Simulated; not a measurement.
# Counting the atoms in a cell of LaZn

LaZn, orthorhombic, space group Cmmm (No. 65), with a = 7.304 Å, b = 7.431 Å and c = 3.657 Å. Cell and atoms were relaxed with PBEsol.

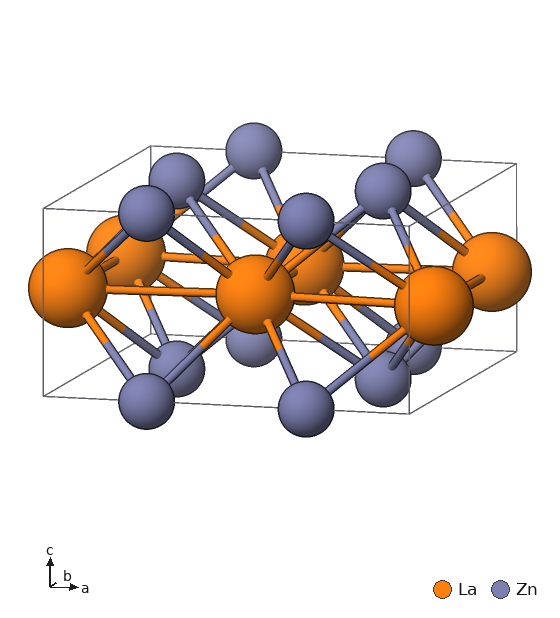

The picture shows more atoms than one cell owns: a corner is shared by eight cells, an edge by four and a face by two. That gives:

| element | place | drawn | share of each | atoms |
| --- | --- | --- | --- | --- |
| La | on a face | 4 | 1/2 | 2 |
| La | inside | 2 | 1 | 2 |
| Zn | on an edge | 8 | 1/4 | 2 |
| Zn | on a face | 4 | 1/2 | 2 |

So the cell holds 4 La and 4 Zn, which is four formula units of LaZn.

Its volume is 198.49 Å³ and the atoms in it weigh 817.14 u, so the density is 817.14 × 1.6605 / 198.49 = 6.84 g/cm³.

Run time: 77 s on 4 threads of Arm Neoverse V1, shared host (cell relaxation, PBEsol, LaZn, 4 atoms, k-mesh 12×8×8, cutoff 420 eV).
